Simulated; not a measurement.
**C₂H₆Cl₂Se₂Zr: single points with varied inputs**

How do the results and run time of C₂H₆Cl₂Se₂Zr respond when the settings are drawn wide?

The runs use an electronic-structure code, Gaussian basis; the settings change from run to run.

**1. The molecule**

The geometry comes from an earlier relaxation with PBE0-D4 in a triple-zeta def2 set; it is a stationary point, not always the lowest conformer. Zr takes a core potential in def2 sets; no spin-orbit term is included.

SMILES `C[Se][Zr]([Cl])([Cl])[Se]C`, 13 atoms, charge 0, spin multiplicity 1.

Atoms are counted from 1 here; the program's logs count them from 0.

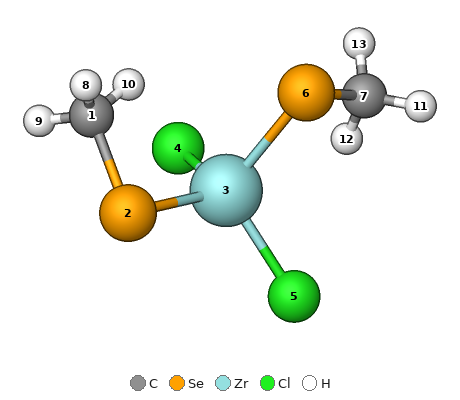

The geometry (carbon grey, selenium orange, zirconium light teal, chlorine green, hydrogen white); atoms are numbered from 1 in the order of the file.

**2. B2PLYP/cc-pVTZ-DK**

Options: unrestricted orbitals, a point charge of 0.50 e beside it.

File in.yaml:

```yaml
crystal:
  periodic: [false, false, false]
  atoms:
    - {symbol: C, position_ang: [0.054191, -2.776030, 0.111811]}
    - {symbol: Se, position_ang: [-0.433935, -2.218363, -1.717229]}
    - {symbol: Zr, position_ang: [-0.724883, 0.094705, -0.769776]}
    - {symbol: Cl, position_ang: [-2.053226, 0.085105, 1.168559]}
    - {symbol: Cl, position_ang: [-1.616785, 1.498809, -2.403842]}
    - {symbol: Se, position_ang: [1.600445, 0.877726, -0.165225]}
    - {symbol: C, position_ang: [0.787147, 2.540231, 0.516279]}
    - {symbol: H, position_ang: [1.004306, -3.300663, 0.044496]}
    - {symbol: H, position_ang: [-0.729246, -3.426548, 0.491744]}
    - {symbol: H, position_ang: [0.182043, -1.931965, 0.796884]}
    - {symbol: H, position_ang: [1.262748, 3.374285, 0.005528]}
    - {symbol: H, position_ang: [-0.289976, 2.593962, 0.331744]}
    - {symbol: H, position_ang: [0.957172, 2.588745, 1.589037]}
basis:
  gaussian: {orbitals: cc-pVTZ-DK, point_charges: [{charge: 0.50, position_ang: [4.682, 0.845, -0.523]}]}
magnetization: {spin_polarized: true, initial_magnetization: 0}
hamiltonian: {xc: {name: B2PLYP}}
output: {forces: true}
```

Command:

```bash
dft run in.yaml --threads 4 --pin off --events-out ev --progress --plain --max-ram 66560MiB --backend cuda --devices 0, --max-vram 37GiB
```

Standard output (excerpt; [...] marks lines left out):

```text
Functional definition: B2PLYP
  name "B2PLYP"
  cite "Grimme, J. Chem. Phys. 124, 034108 (2006) doi:10.1063/1.2148954"
  cite "Becke, Phys. Rev. A 38, 3098 (1988) doi:10.1103/PhysRevA.38.3098"
  cite "Lee, Yang & Parr, Phys. Rev. B 37, 785 (1988) doi:10.1103/PhysRevB.37.785"
[...]
2336 factors; integrals over basis functions are off by at most 1.2e-3 eV
[...]
mean field -257404.78791812 eV, -9459.4514807592 hartree, gradient 3.8e-6 eV, S^2 0.000000; 0 other end points of the search recorded, 0 dependent functions left out
44 core orbitals not correlated: weight in the atoms' cores, before any rotation towards them, 1.000 or more for the frozen orbitals, at most 0.000 for the correlated occupied ones
reference -257404.78813755 eV, -9459.4514888230 hartree; 36, 36 occupied and 295, 295 virtual orbitals, 2336 factors
second order -51.87190936 eV of doubles, -0.00000000 eV of singles
[...]
Total energy: -257418.79355308 eV, -9459.9661783505 hartree
Relativity: scalar
Atom 0 at     0.054191    -2.776030     0.111811 Å, force     0.093899    -0.086857     0.339477 eV/Å
Atom 1 at    -0.433935    -2.218363    -1.717229 Å, force    -0.036299     0.062249    -0.221102 eV/Å
Atom 2 at    -0.724883     0.094705    -0.769776 Å, force    -0.336554    -0.198902    -0.124438 eV/Å
Atom 3 at    -2.053226     0.085105     1.168559 Å, force    -0.036246    -0.002992     0.071191 eV/Å
Atom 4 at    -1.616785     1.498809    -2.403842 Å, force    -0.016543     0.029555    -0.068681 eV/Å
Atom 5 at     1.600445     0.877726    -0.165225 Å, force     0.586180    -0.047472     0.001596 eV/Å
Atom 6 at     0.787147     2.540231     0.516279 Å, force    -0.027979     0.401256     0.159272 eV/Å
Atom 7 at     1.004306    -3.300663     0.044496 Å, force    -0.107066     0.024882    -0.005556 eV/Å
Atom 8 at    -0.729246    -3.426548     0.491744 Å, force     0.085866     0.060016    -0.045394 eV/Å
Atom 9 at     0.182043    -1.931965     0.796884 Å, force    -0.037732    -0.106025    -0.070399 eV/Å
Atom 10 at     1.262748     3.374285     0.005528 Å, force    -0.069913    -0.074459     0.063959 eV/Å
Atom 11 at    -0.289976     2.593962     0.331744 Å, force     0.156545    -0.068391    -0.005280 eV/Å
Atom 12 at     0.957172     2.588745     1.589037 Å, force    -0.017514    -0.007680    -0.113206 eV/Å
Dipole moment:    -0.248415    -0.187725     0.261810 e Å
```

Wall time 19 s (1 × H100 (card shared with other runs) with 4 threads of AMD EPYC 7R13, shared host); peak host memory 3.6 GiB.

Largest force 0.588 eV/Å, dipole 1.95 D, ⟨S²⟩ 0.000.

**3. PBE0-DH/def2-TZVPD**

Set apart from the defaults: a point charge of -1.00 e beside it.

Edit in.yaml of step 2 so:

```diff
@@ -17,5 +17,3 @@
 basis:
-  gaussian: {orbitals: cc-pVTZ-DK, point_charges: [{charge: 0.50, position_ang: [4.682, 0.845, -0.523]}]}
-magnetization: {spin_polarized: true, initial_magnetization: 0}
-hamiltonian: {xc: {name: B2PLYP}}
-output: {forces: true}
+  gaussian: {orbitals: def2-TZVPD, point_charges: [{charge: -1.00, position_ang: [5.799, -0.745, -0.249]}]}
+hamiltonian: {xc: {name: PBE0-DH}}
```

The command is unchanged.

Standard output (excerpt; [...] marks lines left out):

```text
Functional definition: PBE0-DH
  name "PBE0-DH"
  cite "Brémond & Adamo, J. Chem. Phys. 135, 024106 (2011) doi:10.1063/1.3604569"
  cite "Perdew, Burke & Ernzerhof, Phys. Rev. Lett. 77, 3865 (1996) doi:10.1103/PhysRevLett.77.3865"
[...]
2551 factors; integrals over basis functions are off by at most 9.3e-4 eV
[...]
mean field -159166.08964931 eV, -5849.2459079616 hartree, gradient 5.1e-6 eV, S^2 0.000000; 0 other end points of the search recorded, 0 dependent functions left out
30 core orbitals not correlated: weight in the atoms' cores, before any rotation towards them, 1.000 or more for the frozen orbitals, at most 0.000 for the correlated occupied ones
reference -159166.08969153 eV, -5849.2459095134 hartree; 36, 36 occupied and 308, 308 virtual orbitals, 2551 factors
second order -53.65894045 eV of doubles, -0.00000000 eV of singles
Total energy: -159172.79705909 eV, -5849.4924007247 hartree
```

Run time: 3.9 s. Hardware: 1 × H100 (card shared with other runs) with 4 threads of AMD EPYC 7R13, shared host; peak host memory 2 GiB.

**4. wB97M-V/def2-TZVPP**

Edit in.yaml of step 3 so:

```diff
@@ -17,3 +17,4 @@
 basis:
-  gaussian: {orbitals: def2-TZVPD, point_charges: [{charge: -1.00, position_ang: [5.799, -0.745, -0.249]}]}
-hamiltonian: {xc: {name: PBE0-DH}}
+  gaussian: {orbitals: def2-TZVPP}
+hamiltonian: {xc: {name: wB97M-V}}
+output: {forces: true}
```

Launched as before.

Standard output (excerpt; [...] marks lines left out):

```text
Functional definition: wB97M-V
  name "wB97M-V"
  cite "Mardirossian & Head-Gordon, J. Chem. Phys. 144, 214110 (2016) doi:10.1063/1.4952647"
  cite "Becke, J. Chem. Phys. 107, 8554 (1997) doi:10.1063/1.475007"
  cite "Vydrov & Van Voorhis, J. Chem. Phys. 133, 244103 (2010) doi:10.1063/1.3521275"
  # Of w^i u^j: cxij and so on, Table III.
[...]
  gx(w, u) = 1 - cx + cx01*u + cx10*w
  gss(w, u) = css00 + css04*u^4 + css10*w + css20*w^2 + css43*w^4*u^3
  gos(w, u) = cos00 + cos10*w + (cos20 + cos21*u)*w^2 + (cos60 + cos61*u)*w^6
[...]
      + integral(e_c_pw_mod_opposite_spin*gos(b97_w_opposite, b97_u_opposite)) + vv10(b, c)
2454 factors; their error is unknown
488 factors; integrals over basis functions are off by at most 2.6e-5 eV
[...]
Atom 3 at    -2.053226     0.085105     1.168559 Å, force    -0.051383     0.001228     0.064228 eV/Å
Atom 4 at    -1.616785     1.498809    -2.403842 Å, force    -0.035131     0.043631    -0.052539 eV/Å
Atom 5 at     1.600445     0.877726    -0.165225 Å, force     0.077422    -0.047823    -0.018093 eV/Å
Atom 6 at     0.787147     2.540231     0.516279 Å, force    -0.035357     0.054301     0.023178 eV/Å
Atom 7 at     1.004306    -3.300663     0.044496 Å, force    -0.087511     0.045548     0.031945 eV/Å
Atom 8 at    -0.729246    -3.426548     0.491744 Å, force     0.081214     0.056490    -0.012546 eV/Å
Atom 9 at     0.182043    -1.931965     0.796884 Å, force    -0.004367    -0.076150    -0.025596 eV/Å
Atom 10 at     1.262748     3.374285     0.005528 Å, force    -0.060096    -0.064209     0.059500 eV/Å
Atom 11 at    -0.289976     2.593962     0.331744 Å, force     0.060701     0.019208     0.021537 eV/Å
Atom 12 at     0.957172     2.588745     1.589037 Å, force    -0.029857     0.015941    -0.096138 eV/Å
Dipole moment:     0.193392    -0.046606     0.303847 e Å
```

It took 7.5 s on 1 × H100 (card shared with other runs) with 4 threads of AMD EPYC 7R13, shared host; peak host memory 1.3 GiB.

Largest force 0.109 eV/Å, dipole 1.74 D.

**5. BLYP/ANO-RCC-VTZP**

Options: charge -1, multiplicity 2, a grid of angular degree 47, finite nuclei, D4 dispersion, the search for lower states set to light.

Edit in.yaml of step 4 so:

```diff
@@ -17,4 +17,6 @@
 basis:
-  gaussian: {orbitals: def2-TZVPP}
-hamiltonian: {xc: {name: wB97M-V}}
-output: {forces: true}
+  gaussian: {orbitals: ANO-RCC-VTZP, final_grid: {core_spheres: 20, valence_spheres: 16, degree: 47}, nuclear_model: gaussian}
+total_charge: -1
+magnetization: {spin_polarized: true, initial_magnetization: 1}
+hamiltonian: {xc: {name: BLYP}, dispersion: d4}
+scf: {lower_state_search: light}
```

Launched as before.

Standard output:

```text
Functional definition: BLYP
  name "BLYP"
  cite "Becke, Phys. Rev. A 38, 3098 (1988) doi:10.1103/PhysRevA.38.3098"
  cite "Lee, Yang & Parr, Phys. Rev. B 37, 785 (1988) doi:10.1103/PhysRevB.37.785"
  parameter beta = 0.0042
  parameter a = 0.04918
  parameter b = 0.132
  parameter c = 0.2533
  parameter d = 0.349
  exchange = b88_x(beta = beta)
  correlation = lyp_c(a = a, b = b, c = c, d = d)
2839 factors; their error is unknown
mean field evaluation 1: about -257454.3191 eV, gradient 5.5e1 eV
mean field evaluation 2: about -257419.5336 eV, gradient 8.8e1 eV
mean field evaluation 4: about -257467.3802 eV, gradient 1.2e1 eV
mean field evaluation 8: about -257468.1666 eV, gradient 4.0e-1 eV
mean field evaluation 16: about -257468.0814 eV, gradient 4.3e-3 eV
mean field evaluation 32: about -257466.7236 eV, gradient 6.4e0 eV
mean field -257468.08143543 eV, -9461.7774746183 hartree, gradient 4.5e-6 eV, S^2 0.752233; 6 other end points of the search recorded, 0 dependent functions left out
reference -257468.08186928 eV, -9461.7774905619 hartree; 81, 80 occupied and 285, 286 virtual orbitals, 2839 factors
Total energy: -257469.20356227 eV, -9461.8187120192 hartree
Relativity: scalar
```

Wall time 17 s (1 × H100 (card shared with other runs) with 4 threads of AMD EPYC 7R13, shared host); peak host memory 1.3 GiB.

⟨S²⟩ 0.752.

**6. RPBE/def2-TZVP**

This run has unrestricted orbitals, D4 dispersion, high accuracy.

Edit in.yaml of step 5 so:

```diff
@@ -17,6 +17,6 @@
 basis:
-  gaussian: {orbitals: ANO-RCC-VTZP, final_grid: {core_spheres: 20, valence_spheres: 16, degree: 47}, nuclear_model: gaussian}
-total_charge: -1
-magnetization: {spin_polarized: true, initial_magnetization: 1}
-hamiltonian: {xc: {name: BLYP}, dispersion: d4}
-scf: {lower_state_search: light}
+  gaussian: {orbitals: def2-TZVP}
+magnetization: {spin_polarized: true, initial_magnetization: 0}
+hamiltonian: {xc: {name: RPBE}, dispersion: d4}
+accuracy: high
+output: {forces: true}
```

Same command.

Standard output (excerpt; [...] marks lines left out):

```text
Functional definition: RPBE
  name "RPBE"
  cite "Hammer, Hansen & Nørskov, Phys. Rev. B 59, 7413 (1999) doi:10.1103/PhysRevB.59.7413"
  cite "Perdew, Burke & Ernzerhof, Phys. Rev. Lett. 77, 3865 (1996) doi:10.1103/PhysRevLett.77.3865"
[...]
5370 factors; integrals over basis functions are off by at most 2.2e-7 eV
[...]
mean field -159197.18548399 eV, -5850.3886588085 hartree, gradient 6.3e-8 eV, S^2 0.000000; 0 other end points of the search recorded, 0 dependent functions left out
[...]
reference -159197.18549033 eV, -5850.3886590418 hartree; 66, 66 occupied and 242, 242 virtual orbitals, 5370 factors
Total energy: -159198.56796954 eV, -5850.4394642154 hartree
Atom 0 at     0.054191    -2.776030     0.111811 Å, force     0.038775    -0.028467     0.161702 eV/Å
Atom 1 at    -0.433935    -2.218363    -1.717229 Å, force    -0.050165    -0.140152    -0.481709 eV/Å
[...]
Atom 3 at    -2.053226     0.085105     1.168559 Å, force    -0.158228    -0.004957     0.254411 eV/Å
Atom 4 at    -1.616785     1.498809    -2.403842 Å, force    -0.114044     0.198322    -0.231494 eV/Å
Atom 5 at     1.600445     0.877726    -0.165225 Å, force     0.392167    -0.292149    -0.083718 eV/Å
Atom 6 at     0.787147     2.540231     0.516279 Å, force    -0.087160     0.147229     0.048514 eV/Å
Atom 7 at     1.004306    -3.300663     0.044496 Å, force     0.231802    -0.131083    -0.012256 eV/Å
Atom 8 at    -0.729246    -3.426548     0.491744 Å, force    -0.188055    -0.157340     0.097476 eV/Å
Atom 9 at     0.182043    -1.931965     0.796884 Å, force     0.024058     0.185793     0.130131 eV/Å
Atom 10 at     1.262748     3.374285     0.005528 Å, force     0.115787     0.209901    -0.118285 eV/Å
Atom 11 at    -0.289976     2.593962     0.331744 Å, force    -0.219770    -0.002976    -0.042267 eV/Å
Atom 12 at     0.957172     2.588745     1.589037 Å, force     0.040035     0.016813     0.262622 eV/Å
Dipole moment:     0.233024    -0.079269     0.288011 e Å
```

It took 9.5 s on 1 × H100 (card shared with other runs) with 4 threads of AMD EPYC 7R13, shared host; peak host memory 1.5 GiB.

Largest force 0.504 eV/Å, dipole 1.82 D, ⟨S²⟩ 0.000.

[end of part 1 of 2]
